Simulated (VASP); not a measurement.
# A vacancy on the O site in KTaO3, part 7 of 11

Aim: the formation energy and local structure of a vacancy on the O site in KTaO3. The start is a cell from a database of measured crystal structures.

VASP 6.6.1, plane waves and PAW; the level of theory is named at each step.

So far. Step 6 (The defect cell, charge 0): The 2 first neighbours (Ta) lie 2.02 Å from the site in the perfect crystal and 2.08 Å on average after the relaxation (+3.1 %). Step 6 (The defect cell, charge 0): Levels at the Fermi energy are partly filled: the carrier is shared among close levels or spread over a band.

### Step 7. Relax the defect, with spin, charge 0

This step: PBE, spin-polarised, with small moments to start from; plane waves and PAW (Ta, K_pv, O) (VASP 6.6.1).

The run without spin left next to no gap between filled and empty levels, so the cell relaxes again with spin allowed, from small moments on four atoms at or near the defect.

INCAR

```
SYSTEM = K8Ta8O23
PREC = Normal
ENCUT = 400
EDIFF = 1E-05
NELM = 120
ISMEAR = 0
SIGMA = 0.05
LREAL = Auto
ALGO = Fast
GGA = PE
NBANDS = 144
ISPIN = 2
MAGMOM = 0.6 0.6 0 0 0 0 0 0 0 0 0 0 0 0 0.6 0 0 0 0 0 0 0 0 0 0 0 0.6 0 0 0 0 0 0 0 0 0 0 0 0
LASPH = .TRUE.
LMAXMIX = 4
LORBIT = 11
LWAVE = True
LCHARG = .FALSE.
KPAR = 4
IBRION = 2
NSW = 40
ISIF = 2
EDIFFG = -0.03
POTIM = 0.4
MAXMIX = 40
ISYM = 0
```

POSCAR

```
K8Ta8O23
1.0
    8.0638866430      0.0000000000      0.0000000000
    0.0000000000      8.0638866430      0.0000000000
    0.0000000000      0.0000000000      8.0638866430
Ta K O
8 8 23
Direct
    0.9993836934      0.9999131765      0.9930053510
    0.9996689268      0.0000308725      0.5085040339
    0.9994014657      0.4998946891      0.0015176463
    0.9998216214      0.4999506876      0.4990858343
    0.4994230400      0.0000597324      0.0014607626
    0.4995258067      0.0002182119      0.4989794761
    0.4993804792      0.5001427757      0.0004253833
    0.4998277051      0.5003183499      0.5003393000
    0.2522105757      0.2529347171      0.2503256427
    0.2527591945      0.2532061750      0.7504353295
    0.2522721997      0.7470853169      0.2502538448
    0.2525788687      0.7467777912      0.7504164695
    0.7467115831      0.2528620301      0.2505722644
    0.7461967583      0.2531250802      0.7503493510
    0.7467032258      0.7472177048      0.2505743574
    0.7463638403      0.7468732541      0.7502818301
    0.9997860411      0.9997852595      0.7507627303
    0.9994552662      0.4996603327      0.2505696350
    0.9994238713      0.5001136808      0.7506039969
    0.4996433191      0.9999188528      0.2502216845
    0.4988484349      0.9998988022      0.7502675518
    0.4995320678      0.5000519439      0.2502277503
    0.4995341087      0.5000453713      0.7502714040
    0.9989438771      0.2463404470      0.0075204543
    0.9999193011      0.2465111292      0.4941010995
    0.9993669275      0.7534011097      0.0079280394
    0.9995428225      0.7535864252      0.4937544529
    0.4992628267      0.2492170775      0.9998953687
    0.4994260160      0.2494237881      0.5003827056
    0.4986604925      0.7506173208      0.9998841364
    0.4999902110      0.7507447599      0.5003765512
    0.2456136987      0.0000915346      0.0077514575
    0.2460007158      0.9999362979      0.4933054586
    0.2486542148      0.4995506732      0.0001557971
    0.2489031839      0.5004112040      0.5006794991
    0.7525951522      0.9996802560      0.0069372220
    0.7530198267      0.0003303185      0.4937819218
    0.7499436211      0.5001538542      0.0001810301
    0.7502783589      0.4998494362      0.5006790661
```

KPOINTS

```
Automatic mesh
0
Gamma
2 2 2
0 0 0
```

Potentials, in the order of the species: Ta, K_pv and O (PBE family, release 64).

The run is started by

```console
> mpirun -np 4 vasp_std
```

What it wrote:

```text
[... set-up lines as in an earlier step ...]
 entering main loop
       N       E                     dE             d eps       ncg     rms          rms(c)
DAV:   1     0.185136417669E+04    0.18514E+04   -0.94706E+04  4608   0.127E+03
DAV:   2    -0.157660952058E+03   -0.20090E+04   -0.19285E+04  5504   0.362E+02
DAV:   3    -0.377930352571E+03   -0.22027E+03   -0.21859E+03  5256   0.129E+02
DAV:   4    -0.382920760766E+03   -0.49904E+01   -0.49492E+01  5400   0.198E+01
DAV:   5    -0.383015648899E+03   -0.94888E-01   -0.94541E-01  5864   0.250E+00    0.945E+01
RMM:   6    -0.318596678455E+03    0.64419E+02   -0.28762E+02  4610   0.343E+01    0.384E+01
RMM:   7    -0.317684408246E+03    0.91227E+00   -0.20872E+01  4620   0.981E+00    0.212E+01
RMM:   8    -0.317398834990E+03    0.28557E+00   -0.62852E+00  4612   0.596E+00    0.338E+00
RMM:   9    -0.317312780286E+03    0.86055E-01   -0.14563E+00  4980   0.221E+00    0.126E+00
RMM:  10    -0.317325293760E+03   -0.12513E-01   -0.30270E-01  5034   0.921E-01    0.868E-01
RMM:  11    -0.317320557080E+03    0.47367E-02   -0.37369E-02  4647   0.416E-01    0.452E-01
RMM:  12    -0.317322060779E+03   -0.15037E-02   -0.12455E-02  4753   0.220E-01    0.218E-01
RMM:  13    -0.317321587189E+03    0.47359E-03   -0.34947E-03  4916   0.113E-01    0.102E-01
RMM:  14    -0.317321649606E+03   -0.62417E-04   -0.14530E-03  4888   0.724E-02    0.781E-02
RMM:  15    -0.317321667442E+03   -0.17836E-04   -0.24900E-04  4681   0.345E-02    0.413E-02
RMM:  16    -0.317321727371E+03   -0.59929E-04   -0.13427E-04  4099   0.241E-02    0.306E-02
RMM:  17    -0.317321781896E+03   -0.54525E-04   -0.47299E-05  3447   0.131E-02    0.308E-02
RMM:  18    -0.317321794012E+03   -0.12116E-04   -0.11105E-05  2784   0.639E-03    0.313E-02
RMM:  19    -0.317321743042E+03    0.50970E-04   -0.14818E-05  2807   0.868E-03    0.363E-02
RMM:  20    -0.317321651211E+03    0.91831E-04   -0.75299E-05  3803   0.169E-02    0.385E-02
RMM:  21    -0.317321499957E+03    0.15125E-03   -0.32180E-04  5020   0.352E-02    0.323E-02
RMM:  22    -0.317321427649E+03    0.72308E-04   -0.22867E-04  4700   0.309E-02    0.152E-02
RMM:  23    -0.317321415136E+03    0.12513E-04   -0.10529E-04  4040   0.208E-02    0.102E-02
RMM:  24    -0.317321420569E+03   -0.54337E-05   -0.60372E-06  2740   0.556E-03
   1 F= -.31732142E+03 E0= -.31731119E+03  d E =-.317321E+03  mag=    -0.0067
 curvature:   0.00 expect dE= 0.000E+00 dE for cont linesearch  0.000E+00
 trial: gam= 0.00000 g(F)=  0.262E-03 g(S)=  0.000E+00 ort = 0.000E+00 (trialstep = 0.100E+01)
 search vector abs. value=  0.262E-03
 reached required accuracy - stopping structural energy minimisation
 writing wavefunctions
```

Run time: 2.6 min. Hardware: 4 MPI ranks of Intel Xeon 6975P-C (Granite Rapids), shared host; peak memory 2.7 GiB.

OUTCAR, selected parts (step 7):

```text
   NELECT =     234.0000    total number of electrons

 E-fermi :   2.5970

 spin component 1
 k-point     1 :       0.0000    0.0000    0.0000
  band No.  band energies     occupation
    ...
    116       0.4165      1.00000
    117       2.3498      1.00000
    118       2.5453      0.92798
    119       2.5584      0.86247
    120       2.5585      0.86157
    121       2.6921      0.00355
    122       2.7053      0.00109
    123       2.7054      0.00108
    124       4.4896      0.00000
    125       4.4902      0.00000
    ...

 k-point     2 :       0.5000    0.0000    0.0000
  band No.  band energies     occupation
    ...
    113      -0.1282      1.00000
    114      -0.0835      1.00000
    115      -0.0801      1.00000
    116       0.4154      1.00000
    117       2.3757      1.00000
    118       2.6203      0.25446
    119       2.6392      0.11632
    120       3.7228      0.00000
    121       3.8776      0.00000
    122       3.9750      0.00000
    ...

  Total      -13.8213193    -13.8309501     -9.7892409     -0.0008301      0.0027873      0.0031960
  in kB      -42.2305599    -42.2599866    -29.9106849     -0.0025365      0.0085166      0.0097652
  external PRESSURE =     -38.1337438 kB  Pullay stress =       0.0000000 kB

 POSITION                                       TOTAL-FORCE (eV/Angst)
 -----------------------------------------------------------------------------------
      8.05892      8.06319      8.00748         0.014778      0.000693     -0.023047
      8.06122      0.00025      4.10052        -0.005151     -0.012605      0.021328
      8.05906      4.03109      0.01224        -0.004502      0.004027      0.008435
      8.06245      4.03155      4.02457        -0.011829      0.006702     -0.001131
      4.02729      0.00048      0.01178        -0.008852      0.005970      0.004080
      4.02812      0.00176      4.02371        -0.001501      0.007344      0.003602
      4.02695      4.03309      0.00343        -0.013210     -0.008099      0.009166
      4.03055      4.03451      4.03468        -0.015215     -0.006536      0.015177
      2.03380      2.03964      2.01860         0.007771     -0.000436      0.002381
      2.03822      2.04183      6.05143        -0.011122     -0.008473     -0.002756
      2.03429      6.02441      2.01802         0.002398     -0.000513      0.005828
      2.03677      6.02193      6.05127        -0.007807      0.009425     -0.001944
      6.02140      2.03905      2.02059        -0.007621      0.001328     -0.006540
      6.01725      2.04117      6.05073         0.008571     -0.006544      0.001922
      6.02133      6.02548      2.02060        -0.004056     -0.003920     -0.006354
      6.01859      6.02270      6.05019         0.005325      0.007547      0.004008
      8.06216      8.06215      6.05407        -0.005857      0.003477     -0.014855
      8.05949      4.02920      2.02057         0.002166      0.008072     -0.001180
      8.05924      4.03286      6.05279         0.003462     -0.004267     -0.003107
      4.02907      8.06323      2.01776        -0.002429      0.002679      0.009728
      4.02266      8.06307      6.05007         0.015183      0.003311     -0.005270
      4.02817      4.03236      2.01781        -0.000339     -0.001226      0.007663
      4.02819      4.03231      6.05010        -0.000188     -0.000544     -0.004277
      8.05537      1.98646      0.06064         0.004241      0.009728     -0.002860
[...]
-----------------------------------------------------------------------------------
    total drift:                                0.015716      0.025296      0.007707

  FREE ENERGIE OF THE ION-ELECTRON SYSTEM (eV)
  ---------------------------------------------------
  free  energy   TOTEN  =      -317.3214205695 eV

  energy  without entropy=     -317.3009693081  energy(sigma->0) =     -317.31119494

 magnetization (x)
# of ion       s       p       d       tot
------------------------------------------
    1       -0.000  -0.000  -0.003  -0.003
    2        0.000   0.000   0.009   0.009
    3       -0.000  -0.000  -0.008  -0.008
    4        0.000   0.000   0.006   0.007
    5       -0.000  -0.000  -0.007  -0.008
    6        0.000   0.000   0.007   0.007
    7       -0.000  -0.000  -0.011  -0.012
    8        0.000   0.000   0.003   0.003
    9       -0.000  -0.000  -0.000  -0.000
   10        0.000   0.000  -0.000  -0.000
   11       -0.000  -0.000  -0.000  -0.000
   12        0.000   0.000  -0.000  -0.000
   13       -0.000  -0.000  -0.000  -0.000
   14        0.000   0.000  -0.000  -0.000
   15       -0.000  -0.000  -0.000  -0.000
   16        0.000   0.000  -0.000  -0.000
   17       -0.000  -0.000   0.000  -0.000
   18        0.000   0.000   0.000   0.000
   19        0.000   0.000   0.000   0.000
   20       -0.000  -0.000   0.000  -0.000
   21       -0.000  -0.000   0.000  -0.000
   22        0.000   0.000   0.000   0.000
   23        0.000   0.000   0.000   0.000
[...]
--------------------------------------------------
tot         -0.000   0.001  -0.005  -0.004

[... 6 parts as in an earlier step ...]

[... 14 further parts left out ...]
```

No atom moved by 0.005 Å in the relaxation.

Numbers from this step:

* electronic cycles: 24
* energy at zero smearing: -317.3112 eV
* moment of the cell, from the last line of the log: -0.01 μB

Spin moment in the PAW sphere by element, in μB:

```
element  atoms     mean  spread (r.m.s.)    least  largest
     Ta      8  -0.0006           0.0076  -0.0120   0.0090
      K      8   0.0000           0.0000   0.0000   0.0000
      O     23   0.0000           0.0006  -0.0010   0.0010
```

The atoms nearest the centre:

```
atom  distance (Å)  spin moment in the PAW sphere (μB)
 Ta1          2.07                             -0.0030
 Ta2          2.08                              0.0090
 O32          2.78                              0.0000
 O26          2.79                              0.0000
 O24          2.79                              0.0000
 O33          2.79                             -0.0010
 O27          2.79                             -0.0010
 O36          2.80                              0.0000
 O25          2.80                             -0.0010
 O37          2.80                             -0.0010
  K9          2.88                              0.0000
 K11          2.88                              0.0000
 K15          2.89                              0.0000
 K13          2.89                              0.0000
```

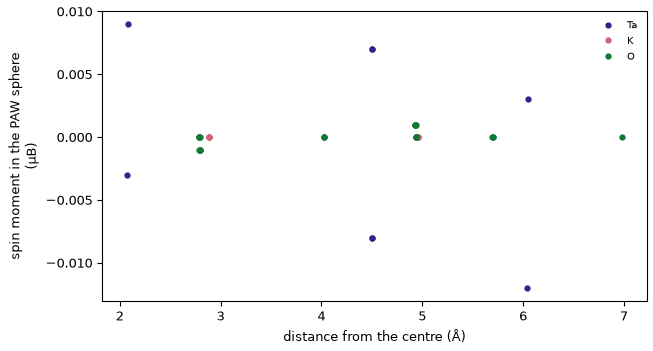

Spin moment in the PAW sphere against distance from the centre.

The start already met the threshold, so nothing moved, which says little where the restoring forces are soft.

The 2 first neighbours (Ta) lie 2.02 Å from the site in the perfect crystal and 2.08 Å on average after the relaxation (+3.1 %).

Levels at the Fermi energy are partly filled: the carrier is shared among close levels or spread over a band.

[end of part 7 of 11]

[Lines on the potential files, build, host, timing and source positions are cut from VASP's logs without a mark.]

[Logs are printed without paths, hosts, clocks, repeated set-up lines and the standing remarks that a program may print on its own settings, such as how far it seeks lower states.]

[Hosts, paths, dates, database ids (printed as entryN), source tags and the programs' standing remarks are cut or masked in the printed files.]

[Runs that stopped without an error message from VASP are left out.]

[In band tables of VASP the shares of atoms and orbitals are scaled to a sum of 1 inside the atoms' spheres.]
